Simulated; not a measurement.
# V_P in BP (F-43m), charge +1, part 2 of 2

Wanted: the geometry of V_P at charge +1 in BP (F-43m), and the states that it brings. We take a cell of 54 host atoms with 1 P taken out.

Plane-wave PAW DFT, r2SCAN; relaxation and single points of a defect supercell at fixed charge in a uniform background.

So far: Starting point; Relaxation, r2SCAN.

**3. Single point**

Level of this step: plane-wave PAW DFT, r2SCAN; single point of a charged defect supercell on the structure relaxed with r2SCAN; PAW set soft_1.

This run also reports how far each state near the gap is spread.

The input, qp1.point/input.yaml:

```yaml
crystal:
  checkpoint: "../qp1.relax.run"
  host: checkpoint
total_charge: 1
basis:
  ecutwfc: 500
  xc_grid: 2
hamiltonian:
  xc: r2scan
  pseudopotentials: { kind: paw, paw: { folder: soft_1 } }
kpoints:
  mp_grid: { grid: [2, 2, 2], shift: [0.5, 0.5, 0.5] }
scf:
  occupations: { method: fixed }
  max_iter: 60
output:
  forces: true
  eigenvalues: true
  charged_corrections:
    epsilon: 9.31
    static_epsilon: 9.42
    defect_position: [0.25, 0.583333, 0.583333]
  eigenstates: { localisation: true }
  populations: true
  band_densities: [{ bands: [v1, v1] }, { bands: [c1, c1] }]
  write_density: true
  write_potential: true
  volumetric_format: npy
checkpoint:
  read: "../qp1.relax.run"
  write: "../qp1.point.run"
  compress: false
  write_wavefunctions: false
  write_every: 100000
```

Started as:

```
dft run input.yaml --threads 4 --pin off --max-ram 7536MiB --backend cpu --events-out ev --progress --plain --runs-dir out
```

Numbers of over 12 decimals in the logs are rounded to 6 here.

Output:

```text
[...]
crystal.checkpoint: the structure is that of <dir>, a `relax` run, at its step 5: its result, under r2scan at a charge of 1 e; 53 atoms read, 0 with a starting moment; crystal.structure_sha256 for this input is
[...]
Crystal: 53 atoms, lattice volume = 630.129 Å³
Basis set: ecut = 500 eV, 16049 PW (Γ), exchange–correlation on 144×144×144 points (8 copies of the dense FFT grid, shifted against one another)
Bands: 158, of which v1, the nominal top of the filled ones, is band 105 counted from 1 (104 counted from 0)
Symmetry: 1 space group operations
[...]
k-points: 4 of 8 (time reversal used)
[...]
SCF iter   1: F=—  HF=-23995.260544 eV  |F-HF|=—  |Δ(HF+E_count)|=         —  Δρ=6.17e-7  dr2=3.33e-9  dr2_τ=4.13e-11  ethr=5.03e-12  ⟨swp⟩=3.0  Hψ=1470  notcnv=0
[...]
SCF iter   2: F=-23995.260544 eV  HF=-23995.260544 eV  |F-HF|=5.53e-10  |Δ(HF+E_count)|=  8.88e-10  Δρ=4.07e-7  dr2=1.48e-9  dr2_τ=1.52e-11  ethr=1.59e-12  ⟨swp⟩=7.8  Hψ=2823  notcnv=0
SCF 1 converged in 2 iterations: F = -23995.260544 eV  dr2 = 1.48e-9
[...]
SCF converged after 2 iterations
Free energy (F): -23995.260544 eV
[...]
Internal energy: -23995.260544 eV  (E = F + TS)
E sigma→0 (E₀):  -23995.260544 eV
Fermi energy:    8.399046 eV
[...]
--- Forces (eV/Å), atoms counted from 1 ---
  atom   1  B      0.00376776    -0.00251721    -0.00400372
  atom   2  P      0.00176358    -0.00021906    -0.00116555
  [... 8 atoms left out ...]
  atom  11  P      0.00183064     0.00163661    -0.00460501
  [... 1 atom left out ...]
  atom  13  P      0.00352945     0.00088244    -0.00128145
  [... 1 atom left out ...]
  atom  15  P      0.00034867    -0.00603552     0.00080171
  atom  16  B      0.00448066    -0.00158079    -0.00265367
  [... 11 atoms left out ...]
  atom  28  B     -0.00046860     0.00141647    -0.00228335
  [... 3 atoms left out ...]
  atom  32  B     -0.00039583    -0.00383642     0.00267474
  [... 1 atom left out ...]
  atom  34  B      0.00038747     0.00099098    -0.00006612
  [... 10 atoms left out ...]
  atom  45  P     -0.00540142     0.00099552     0.00150166
  [... 1 atom left out ...]
  atom  47  P     -0.00055242     0.00419016    -0.00017358
  [... 3 atoms left out ...]
  atom  51  P     -0.00285540     0.00119039     0.00509497
  [... 2 atoms left out ...]
  max |Σ_I F_I| component: 3.98e-3 eV/Å
--- Charged-cell corrections in eV (Makov–Payne, q = +1.000 e, ε = 9.310 of the electrons, 9.420 with the ions) ---
[...]
E_corr1          = +0.260537  (monopole, q²α_M/2εL)
  F Makov-Payne    = n/a  (the rows are of the electrons' constant alone; dft place-levels tells what screens the charge)
[...]
--- Band table (eV) ---
[...]
[... further k-points left out ...]
--- Löwdin populations: 53 sites ---
  site symbol       q [e]
     0      B      3.6202
     1      P      4.2854
  [... 8 atoms left out ...]
    10      P      4.2716
  [... 1 atom left out ...]
    12      P      4.2724
  [... 1 atom left out ...]
    14      P      4.2716
    15      B      3.4482
  [... 11 atoms left out ...]
    27      B      3.4482
  [... 3 atoms left out ...]
    31      B      3.4482
  [... 1 atom left out ...]
    33      B      3.4736
  [... 10 atoms left out ...]
    44      P      4.2721
  [... 1 atom left out ...]
    46      P      4.2724
  [... 3 atoms left out ...]
    50      P      4.2724
  [... 2 atoms left out ...]
  spilling = 0.008566 (of n_electrons = 210.000000)
--- Band densities, each state counted as filled ---
  window                                       electrons  max residual (eV)  cut levels
  bands: [v1, v1]                               2.000000             3.0e-9           1
  bands: [c1, c1]                               2.000000             1.6e-5           0
```

Elapsed: 20 s, on 4 threads of Intel Xeon Platinum 8259CL at 2.50GHz (Skylake/Cascade Lake), shared host; peak memory 2.6 GiB; 74 s of CPU time.

From eigenstates.tsv, first k-point; energies on the run's zero. The participation number counts the atoms that a state is spread over, of 53; bands count from 0.

```csv
spin,band,energy (eV),occupation,participation,largest share on,share
both,99,7.559,2.00,47.1,B26,0.03
both,100,7.559,2.00,47.1,B10,0.03
both,101,7.652,2.00,27.7,B16,0.09
both,102,7.708,2.00,24.5,B34,0.12
both,103,8.379,2.00,45.6,B9,0.04
both,104,8.379,2.00,45.6,B9,0.04
both,105,10.105,0.00,6.6,B34,0.37
both,106,10.494,0.00,10.8,B28,0.27
both,107,10.494,0.00,10.8,B32,0.21
both,108,10.883,0.00,45.9,B28,0.06
both,109,10.883,0.00,45.9,B16,0.05
```

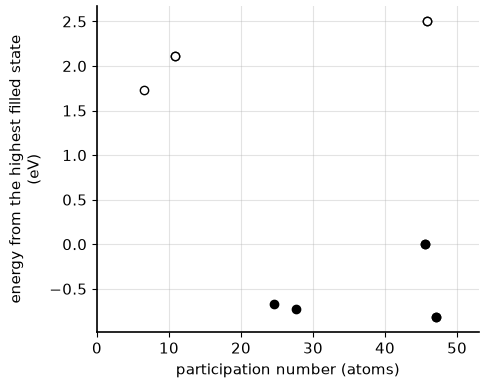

States next to the filling edge at the first k-point: energy against spread. Filled marks are occupied, open marks empty.

Under r2SCAN at the first k-point of a 2×2×2 shifted mesh, the highest filled state is spread over 46 of 53 atoms, and the lowest empty one, 1.73 eV above it, is spread over 7 of 53 atoms.

Löwdin populations of the atoms near the centre, and their excess over far atoms of the same element, which can also hold differences between inequivalent host sites (the log counts sites from 0):

```csv
atom,distance from the centre (Å),electrons,excess
B34,2.14,3.474,-0.130
B16,2.15,3.448,-0.155
B32,2.16,3.448,-0.155
B28,2.16,3.448,-0.156
P15,3.19,4.272,-0.015
P51,3.19,4.272,-0.014
P45,3.19,4.272,-0.014
P11,3.19,4.272,-0.015
```

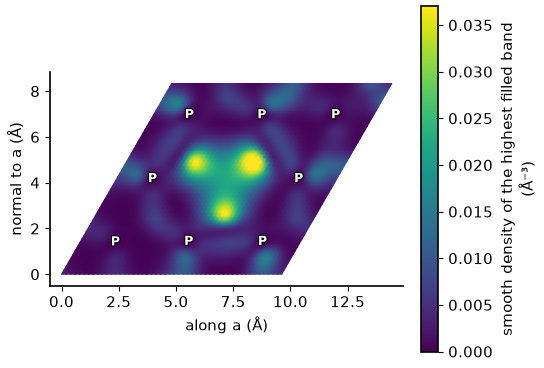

Smooth density of the highest filled band in the ac plane at fractional y = 0.583, through the centre, with atoms of P within 0.45 Å of it.

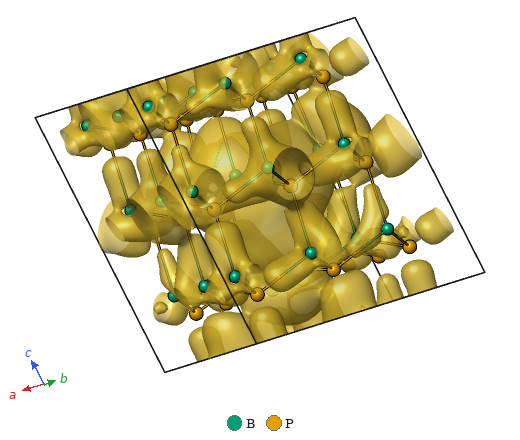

Surface of smooth density of the highest filled band = 0.0039 Å⁻³, which holds about 70 % of the integral of its size.

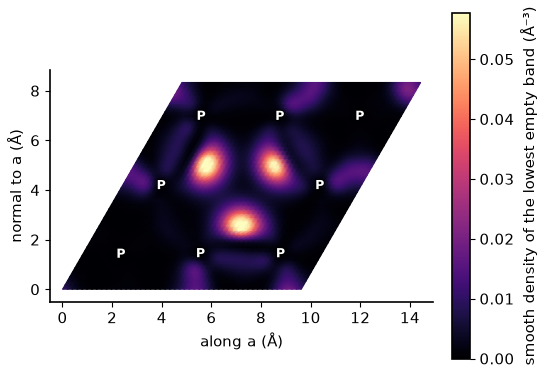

Smooth density of the lowest empty band in the ac plane at fractional y = 0.583, through the centre, with atoms of P within 0.45 Å of it.

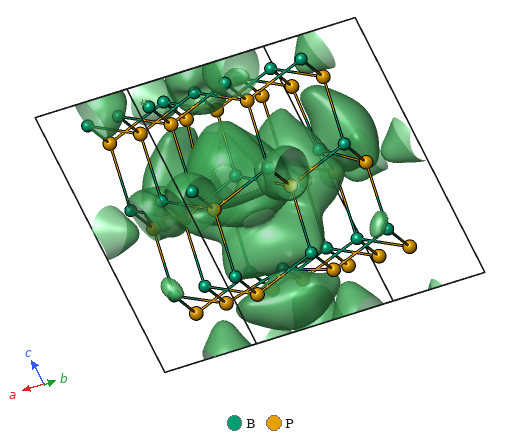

Surface of smooth density of the lowest empty band = 0.006 Å⁻³, which holds about 70 % of the integral of its size.

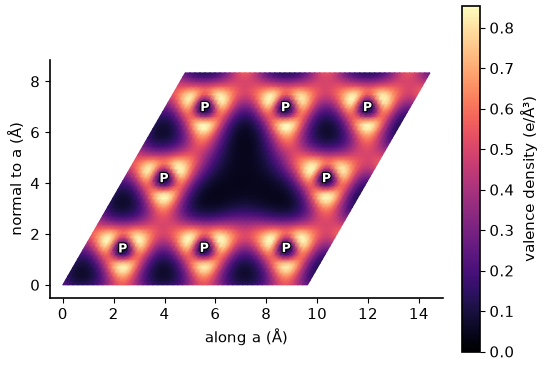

Valence density in the ac plane at fractional y = 0.583, through the centre, with atoms of P within 0.45 Å of it. It is the smooth field of the valence electrons, not physical close to the nuclei.

From the caveats of place-levels on the r2SCAN run of this state at a 2×2×2 shifted mesh, each cut to its opening words:

- charge +1: its alignment with the host at atomic sites is doubtful: the mean over the far sites moves by -0.2239 eV from their farther parts to their nearer, more than [...]

**4. What came out**

- charge: +1
- total moment: none, the run has no spin polarisation
- energy gained in the first finished relaxation of this state as set up: 1.99 eV, from the randomly displaced start
- largest displacement from the ideal sites: 0.19 Å
- atoms nearest to the centre: B 2.14, B 2.15, B 2.16, B 2.16, P 3.19, P 3.19, P 3.19, P 3.19, P 3.19, P 3.20, P 3.20, P 3.20, P 3.20, P 3.20 Å
- correction by place-levels, image charge and alignment (r2SCAN): -0.23 eV
- highest filled state at the first k-point: spread over 46 of 53 atoms
- lowest empty state at the first k-point: 1.73 eV above it, spread over 7 of 53 atoms

At charge +1 the cell relaxes by 1.99 eV from its start (a figure that depends in part on that start) in its first finished relaxation; after the last one (r2SCAN) atoms stand up to 0.19 Å from the ideal sites; at the first k-point the highest filled state is spread over 46 of 53 atoms and the lowest empty one lies 1.73 eV above it. place-levels (r2SCAN) holds charge +1 at 0 μB, and puts (+2/+1) at -0.17 eV (with band filling) (no change of the lowest state) and (+1/0) at 0.60 eV above the valence top, with a gap of 1.41 eV. The energy fell by 1.991 eV from the randomly displaced start; against the sites as typed, B28 ends farthest off, by 0.19 Å, once the mean shift is taken out. Against a neutral run at the same places, place-levels reads the difference in charge as narrow (1.25 Å where it is widest against the cell, wide from 1.36 Å); the carrier so read can be that of either run. Keep in mind: r2SCAN makes the gap too small and tends to spread out bound carriers.

[Logs are printed without paths, hosts, clocks, repeated set-up lines and the standing remarks that a program may print on its own settings, such as how far it seeks lower states.]

[Hosts, paths, dates, database ids (printed as entryN), source tags and the programs' standing remarks are cut or masked in the printed files.]

[A defect's name tells the site on which it was built; relaxed atoms can leave that site.]

[For some hosts the program warned that the k-mesh of the response run may be too coarse for force constants and the static dielectric constant; such warnings are not shown here.]
